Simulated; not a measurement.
Single-point calculation, with input and output: C$_{2}$H$_{10}$N$_{2}$Si

The run: single-point calculation of C$_{2}$H$_{10}$N$_{2}$Si, multiplicity 3, SMILES CN(C)N[SiH3]. Method and program: UKS wB97M-V/6-31G*.

Some settings of this run were made unusual or wrong on purpose. The geometry comes from this level: PBE0-D4/def2-TZVP.

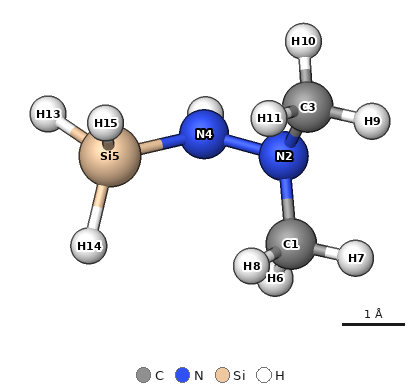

**Figure 1.** The structure as given in the input (ball-and-stick view, seen at a tilt; atoms are numbered from 1 in the order of the input).

**Input**
```yaml
crystal:
  periodic: [false, false, false]
  atoms:
    - {symbol: C, position_ang: [-0.721013, -1.286737, 0.638976]}
    - {symbol: N, position_ang: [0.167444, -0.850737, -0.414703]}
    - {symbol: C, position_ang: [1.536884, -0.735932, 0.037409]}
    - {symbol: N, position_ang: [-0.272106, 0.337760, -1.025759]}
    - {symbol: Si, position_ang: [-0.661273, 1.837022, -0.263320]}
    - {symbol: H, position_ang: [-1.730378, -1.398551, 0.241517]}
    - {symbol: H, position_ang: [-0.384374, -2.255517, 1.014524]}
    - {symbol: H, position_ang: [-0.759749, -0.588145, 1.493845]}
    - {symbol: H, position_ang: [1.871223, -1.706087, 0.411935]}
    - {symbol: H, position_ang: [2.169798, -0.447724, -0.801820]}
    - {symbol: H, position_ang: [1.668104, 0.005268, 0.843788]}
    - {symbol: H, position_ang: [-0.556248, 0.179109, -1.978202]}
    - {symbol: H, position_ang: [-0.980753, 2.751731, -1.388582]}
    - {symbol: H, position_ang: [-1.829589, 1.789576, 0.663535]}
    - {symbol: H, position_ang: [0.482039, 2.368965, 0.526867]}
basis:
  gaussian: {orbitals: "6-31G*", final_grid: {core_spheres: 1, valence_spheres: 1, degree: 5}}
magnetization: {spin_polarized: true, initial_magnetization: 2}
hamiltonian: {xc: {name: wB97M-V}}
```

Run as:
```bash
dft run in.yaml --threads 4 --pin off --events-out ev --progress --plain --max-ram 10444MiB
```

**Output**
```
Functional definition: wB97M-V
  name "wB97M-V"
  cite "Mardirossian & Head-Gordon, J. Chem. Phys. 144, 214110 (2016) doi:10.1063/1.4952647"
  cite "Becke, J. Chem. Phys. 107, 8554 (1997) doi:10.1063/1.475007"
  cite "Vydrov & Van Voorhis, J. Chem. Phys. 133, 244103 (2010) doi:10.1063/1.3521275"
  # Of w^i u^j: cxij and so on, Table III.
  parameter omega = 0.3/bohr
  parameter cx = 0.15
  parameter cx01 = 1.007
  parameter cx10 = 0.259
  parameter css00 = 0.443
  parameter css04 = -1.437
  parameter css10 = -4.535
  parameter css20 = -3.390
  parameter css43 = 4.278
  parameter cos00 = 1.000
  parameter cos10 = 1.358
  parameter cos20 = 2.924
  parameter cos21 = -8.812
  parameter cos60 = -1.390
  parameter cos61 = 9.142
  parameter b = 6.0
  parameter c = 0.01
  gx(w, u) = 1 - cx + cx01*u + cx10*w
  gss(w, u) = css00 + css04*u^4 + css10*w + css20*w^2 + css43*w^4*u^3
  gos(w, u) = cos00 + cos10*w + (cos20 + cos21*u)*w^2 + (cos60 + cos61*u)*w^6
  exchange = spin_sum(e_x_unif_sr(omega)*gx(b97_w, b97_u_x)) + cx*exact_x_sr(omega) + exact_x_lr(omega)
  correlation = spin_sum(e_c_pw_mod_same_spin*gss(b97_w, b97_u_same))
      + integral(e_c_pw_mod_opposite_spin*gos(b97_w_opposite, b97_u_opposite)) + vv10(b, c)
1051 factors; integrals over basis functions are off by at most 1.2e-3 eV
305 factors; integrals over basis functions are off by at most 3.6e-6 eV
mean field evaluation 1: about -13079.4185 eV, gradient 2.9e1 eV
mean field evaluation 2: about -13079.8474 eV, gradient 2.8e1 eV
mean field evaluation 4: about -13082.8513 eV, gradient 1.3e0 eV
mean field evaluation 8: about -13047.4293 eV, gradient 2.9e0 eV
mean field evaluation 16: about -13047.5791 eV, gradient 3.8e-1 eV
mean field evaluation 32: about -13047.7841 eV, gradient 1.8e-5 eV
mean field -13047.78407910 eV, -479.4972208013 hartree, gradient 1.1e-5 eV, S^2 2.007216; 4 other end points of the search recorded, 0 dependent functions left out
reference -13047.78419220 eV, -479.4972249575 hartree; 26, 24 occupied and 73, 75 virtual orbitals, 1051 factors
Total energy: -13047.78419220 eV, -479.4972249575 hartree
```

**What the run reported**

- outcome: converged
- total energy: −13047.7842 eV
- ⟨S²⟩: 2.007
- SCF solution under orbital rotations: stable
- hardware: 4 threads of Arm Neoverse V2, 23 GiB of memory available, shared host
- wall time: 29 s (CPU time 1.9 min)
- peak memory: 0.61 GiB

**Diagnosis**

This input holds a deliberate fault: grid. The program still converged; that alone doesn't make its numbers results for the intended system.
